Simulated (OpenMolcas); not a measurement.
## Multiconfigurational calculation, with input and output: Co⁴⁺

- system: Co⁴⁺, among 4 point charges of −1.95 e at 1.85 Å, square (D4h), whose field is part of the energies.
- method: state-averaged SS-CASPT2, IPEA shift 0.25, imaginary shift 0.1 hartree, closed shells 3s 3p correlated, active space 5 electrons in the shell 3d, basis ANO-RCC-VDZP, DKH2 scalar Hamiltonian, spin-orbit coupling by RASSI with atomic mean-field integrals (OpenMolcas)

### The input
```
&GATEWAY
Coord
1

Co 0.0 0.0 0.0
Basis=ANO-RCC-VDZP
Group=XYZ
NoMove
AngMom=0.0 0.0 0.0
AMFI
XField
2 Angstrom 0
1.850000 0.000000 0.000000 -1.950000
0.000000 1.850000 0.000000 -1.950000
&SEWARD
&RASSCF
FileOrb=start.orb
Symmetry=1
Spin=6
nActEl=5 0 0
Inactive=3 6
Ras2=5 0
CIRoot=1 1 1
SDav=1
CIMx=300
Iter=120 100
PrWF=0.3
OrbListing=Nothing
MaxOrb=0
>>> COPY $Project.JobIph JOB001
&RASSCF
FileOrb=start.orb
Symmetry=1
Spin=4
nActEl=5 0 0
Inactive=3 6
Ras2=5 0
CIRoot=24 24 1
SDav=24
CIMx=300
Iter=120 100
PrWF=0.3
OrbListing=Nothing
MaxOrb=0
>>> COPY $Project.JobIph JOB002
&RASSCF
FileOrb=start.orb
Symmetry=1
Spin=2
nActEl=5 0 0
Inactive=3 6
Ras2=5 0
CIRoot=75 75 1
SDav=75
CIMx=300
Iter=120 100
PrWF=0.3
OrbListing=Nothing
MaxOrb=0
>>> COPY $Project.JobIph JOB003
&RASSI
NrOfJobIphs=3 1 24 75
1
1 2 3 4 5 6 7 8 9 10 11 12 13 14 15 16 17 18 19 20 21 22 23 24
1 2 3 4 5 6 7 8 9 10 11 12 13 14 15 16 17 18 19 20 21 22 23 24 25 26 27
28 29 30 31 32 33 34 35 36 37 38 39 40 41 42 43 44 45 46 47 48 49 50 51
52 53 54 55 56 57 58 59 60 61 62 63 64 65 66 67 68 69 70 71 72 73 74 75
IphNames
JOB001
JOB002
JOB003
EJob
SpinOrbit
DIPRint=1.0
SOCoupling=1000.0
Subsets=2
Property=9
'ANGMOM' 1 'ANGMOM' 2 'ANGMOM' 3 'MLTPL  1' 1 'MLTPL  1' 2 'MLTPL  1' 3
'AMFI' 1 'AMFI' 2 'AMFI' 3
SOProperty=3
'ANGMOM' 1 'ANGMOM' 2 'ANGMOM' 3
>>> COPY JOB001 $Project.JobIph
&CASPT2
Multistate=1 1
Frozen=2 3
IPEA=0.25
Imaginary=0.1
MaxIter=60
WThr=0.0 0.3 0.05
PrWF=0.5
NoMix
>>> COPY JOB002 $Project.JobIph
&CASPT2
Multistate=24 1 2 3 4 5 6 7 8 9 10 11 12 13 14 15 16 17 18 19 20 21 22
23 24
NoMult
Frozen=2 3
IPEA=0.25
Imaginary=0.1
MaxIter=60
WThr=0.0 0.3 0.05
PrWF=0.5
NoMix
>>> COPY JOB003 $Project.JobIph
&CASPT2
Multistate=75 1 2 3 4 5 6 7 8 9 10 11 12 13 14 15 16 17 18 19 20 21 22
23 24 25 26 27 28 29 30 31 32 33 34 35 36 37 38 39 40 41 42 43 44 45 46
47 48 49 50 51 52 53 54 55 56 57 58 59 60 61 62 63 64 65 66 67 68 69 70
71 72 73 74 75
NoMult
Frozen=2 3
IPEA=0.25
Imaginary=0.1
MaxIter=60
WThr=0.0 0.3 0.05
PrWF=0.5
NoMix
```

The file start.orb holds starting orbitals from an earlier step. A driver script formed the levels outside the program, from RASSI's spin-orbit matrix and the CASPT2 energies (for multi-state variants, the effective Hamiltonian), averaged over the components of each term or state. The log and the time are those of the CASPT2 step.

Hardware: 1 thread of Arm Neoverse V1, 24 GiB of memory available, shared host.

Run as:
```bash
OMP_NUM_THREADS=1 MOLCAS_MEM=1689 MOLCAS_PROJECT=a pymolcas a.inp > a.log  # once for each step of the input, in one work folder
```

### The program's output (extracts)
```
--- CASPT2 ---
Orbital specifications:
      -----------------------

      Symmetry species                           1   2
                                                ag  au
      Frozen orbitals                            2   3
      Inactive orbitals                          1   3
      Active orbitals                            5   0
      Secondary orbitals                         7  13
      Deleted orbitals                           0   0
      Number of basis functions                 15  19
Type of calculation                        SS-CASPT2
      Fock operator                              state-specific
      IPEA shift                                 0.25
      Real shift                                 0.00
      Imaginary shift                            0.10
      The input orbitals will be transformed to quasi-canonical
Reference energy:       -1396.9650060149
      E2 (Non-variational):      -0.2489531117
      Shift correction:          -0.0000468753
      E2 (Variational):          -0.2489999870
      Total energy:           -1397.2140060020
      Residual norm:              0.0000002727
      Reference weight:           0.96873
      Contributions to the CASPT2 correlation energy
      Active & Virtual Only:         -0.0454810769
      One Inactive Excited:          -0.1313721096
      Two Inactive Excited:          -0.0720999252
::    CASPT2 Root  1     Total energy:  -1397.21400600
--- CASPT2 ---
Orbital specifications:
      -----------------------

      Symmetry species                           1   2
                                                ag  au
      Frozen orbitals                            2   3
      Inactive orbitals                          1   3
      Active orbitals                            5   0
      Secondary orbitals                         7  13
      Deleted orbitals                           0   0
      Number of basis functions                 15  19
Type of calculation                        SS-CASPT2
      Fock operator                              state-specific
      IPEA shift                                 0.25
      Real shift                                 0.00
      Imaginary shift                            0.10
      The input orbitals will be transformed to quasi-canonical
Reference energy:       -1396.7849934222
      E2 (Non-variational):      -0.2600846887
      Shift correction:          -0.0000539539
      E2 (Variational):          -0.2601386426
      Total energy:           -1397.0451320649
      Residual norm:              0.0000005251
      Reference weight:           0.96658
      Contributions to the CASPT2 correlation energy
      Active & Virtual Only:         -0.0494152637
      One Inactive Excited:          -0.1381043449
      Two Inactive Excited:          -0.0725650801
Reference energy:       -1396.7849934222
      E2 (Non-variational):      -0.2600846880
      Shift correction:          -0.0000539539
      E2 (Variational):          -0.2601386419
      Total energy:           -1397.0451320641
      Residual norm:              0.0000005251
      Reference weight:           0.96658
      Contributions to the CASPT2 correlation energy
      Active & Virtual Only:         -0.0494152617
      One Inactive Excited:          -0.1381043451
      Two Inactive Excited:          -0.0725650812
::    CASPT2 Root  1     Total energy:  -1397.04513206
::    CASPT2 Root  2     Total energy:  -1397.04513206
::    CASPT2 Root  3     Total energy:  -1397.04588275
::    CASPT2 Root  4     Total energy:  -1397.04050061
::    CASPT2 Root  5     Total energy:  -1397.03736697
::    CASPT2 Root  6     Total energy:  -1397.03736697
::    CASPT2 Root  7     Total energy:  -1397.03312775
::    CASPT2 Root  8     Total energy:  -1397.03379991
::    CASPT2 Root  9     Total energy:  -1397.02915082
::    CASPT2 Root 10     Total energy:  -1397.02956603
::    CASPT2 Root 11     Total energy:  -1397.02956603
::    CASPT2 Root 12     Total energy:  -1397.01101191
::    CASPT2 Root 13     Total energy:  -1397.00786267
::    CASPT2 Root 14     Total energy:  -1397.00397520
::    CASPT2 Root 15     Total energy:  -1396.99224081
::    CASPT2 Root 16     Total energy:  -1396.98281244
::    CASPT2 Root 17     Total energy:  -1396.98281244
::    CASPT2 Root 18     Total energy:  -1396.91780457
::    CASPT2 Root 19     Total energy:  -1396.90776197
::    CASPT2 Root 20     Total energy:  -1396.90776196
::    CASPT2 Root 21     Total energy:  -1396.89735899
::    CASPT2 Root 22     Total energy:  -1396.89537464
::    CASPT2 Root 23     Total energy:  -1396.89537464
::    CASPT2 Root 24     Total energy:  -1396.88354801
--- CASPT2 ---
Orbital specifications:
      -----------------------

      Symmetry species                           1   2
                                                ag  au
      Frozen orbitals                            2   3
      Inactive orbitals                          1   3
      Active orbitals                            5   0
      Secondary orbitals                         7  13
      Deleted orbitals                           0   0
      Number of basis functions                 15  19
Type of calculation                        SS-CASPT2
      Fock operator                              state-specific
      IPEA shift                                 0.25
      Real shift                                 0.00
      Imaginary shift                            0.10
      The input orbitals will be transformed to quasi-canonical
Reference energy:       -1396.7008631679
      E2 (Non-variational):      -0.2578399327
      Shift correction:          -0.0000521378
      E2 (Variational):          -0.2578920705
      Total energy:           -1396.9587552384
      Residual norm:              0.0000002972
      Reference weight:           0.96716
      Contributions to the CASPT2 correlation energy
      Active & Virtual Only:         -0.0463439820
      One Inactive Excited:          -0.1466699529
      Two Inactive Excited:          -0.0648259977
Reference energy:       -1396.7003410830
      E2 (Non-variational):      -0.2583341096
      Shift correction:          -0.0000525870
      E2 (Variational):          -0.2583866967
      Total energy:           -1396.9587277797
      Residual norm:              0.0000002995
      Reference weight:           0.96701
      Contributions to the CASPT2 correlation energy
      Active & Virtual Only:         -0.0464698617
      One Inactive Excited:          -0.1469873427
      Two Inactive Excited:          -0.0648769053
::    CASPT2 Root  1     Total energy:  -1396.95875524
::    CASPT2 Root  2     Total energy:  -1396.95872778
::    CASPT2 Root  3     Total energy:  -1396.95872778
::    CASPT2 Root  4     Total energy:  -1396.95792676
::    CASPT2 Root  5     Total energy:  -1396.95621340
::    CASPT2 Root  6     Total energy:  -1396.95508014
::    CASPT2 Root  7     Total energy:  -1396.95508014
::    CASPT2 Root  8     Total energy:  -1396.95446227
::    CASPT2 Root  9     Total energy:  -1396.95341227
::    CASPT2 Root 10     Total energy:  -1396.95110998
::    CASPT2 Root 11     Total energy:  -1396.95110998
::    CASPT2 Root 12     Total energy:  -1396.95061802
::    CASPT2 Root 13     Total energy:  -1396.95030801
::    CASPT2 Root 14     Total energy:  -1396.94843127
::    CASPT2 Root 15     Total energy:  -1396.94485488
::    CASPT2 Root 16     Total energy:  -1396.94485489
::    CASPT2 Root 17     Total energy:  -1396.93520202
::    CASPT2 Root 18     Total energy:  -1396.93948409
::    CASPT2 Root 19     Total energy:  -1396.93883233
::    CASPT2 Root 20     Total energy:  -1396.93468964
::    CASPT2 Root 21     Total energy:  -1396.93468965
::    CASPT2 Root 22     Total energy:  -1396.93059554
::    CASPT2 Root 23     Total energy:  -1396.93059554
::    CASPT2 Root 24     Total energy:  -1396.92454250
::    CASPT2 Root 25     Total energy:  -1396.92172539
::    CASPT2 Root 26     Total energy:  -1396.92167948
::    CASPT2 Root 27     Total energy:  -1396.91874442
::    CASPT2 Root 28     Total energy:  -1396.92067659
::    CASPT2 Root 29     Total energy:  -1396.92067659
::    CASPT2 Root 30     Total energy:  -1396.91839236
```

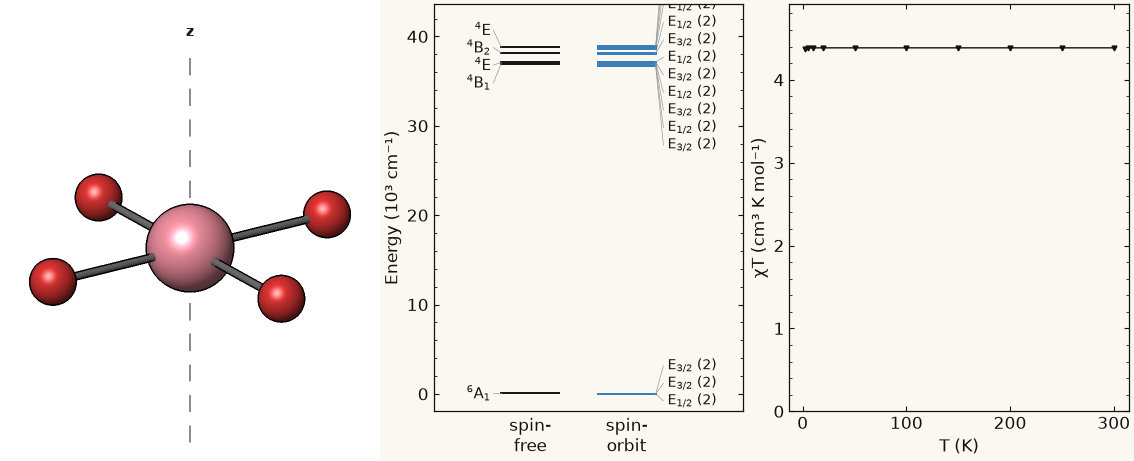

**Figure 1.** Co⁴⁺ (3d⁵) among 4 point charges of −1.95 e at 1.85 Å, arranged as: square (D4h), with its levels and susceptibility. Labels give the representation in O, Td, D4 or D3 as the site allows (double group for half-integer spin) where it could be assigned and, in brackets, the degeneracy; spin-free states, where drawn, share the zero of the spin-orbit levels. Powder susceptibility by Van Vleck's formula. The ground level is E₁/₂, a Kramers doublet, 100 % from states of spin multiplicity 6. Its principal g values are 2.00, 6.01 and 6.01, easy-plane. The next level lies at 0.21 cm⁻¹ (E₃/₂). The lowest spin-free state is ⁶A₁, from the free-ion S term. χT is 4.38 cm³ K mol⁻¹ at 2 K and 4.38 at 300 K, an effective moment of 5.92 μB.

### Summary

- outcome: converged
- energy of the lowest spin-free term: −1397.21401 hartree
- energy of the lowest spin-orbit level: −1397.21426 hartree
- CASPT2 correlation energy: −0.2490 hartree
- largest spread among components of a term: 0.0 cm⁻¹
- lowest reference weight: 0.960
- wall time: 6.6 s

### Notes

Limits: point charges lack covalency, field too small at true ligand charges; small active space favours high spin, ground spin may be wrong.
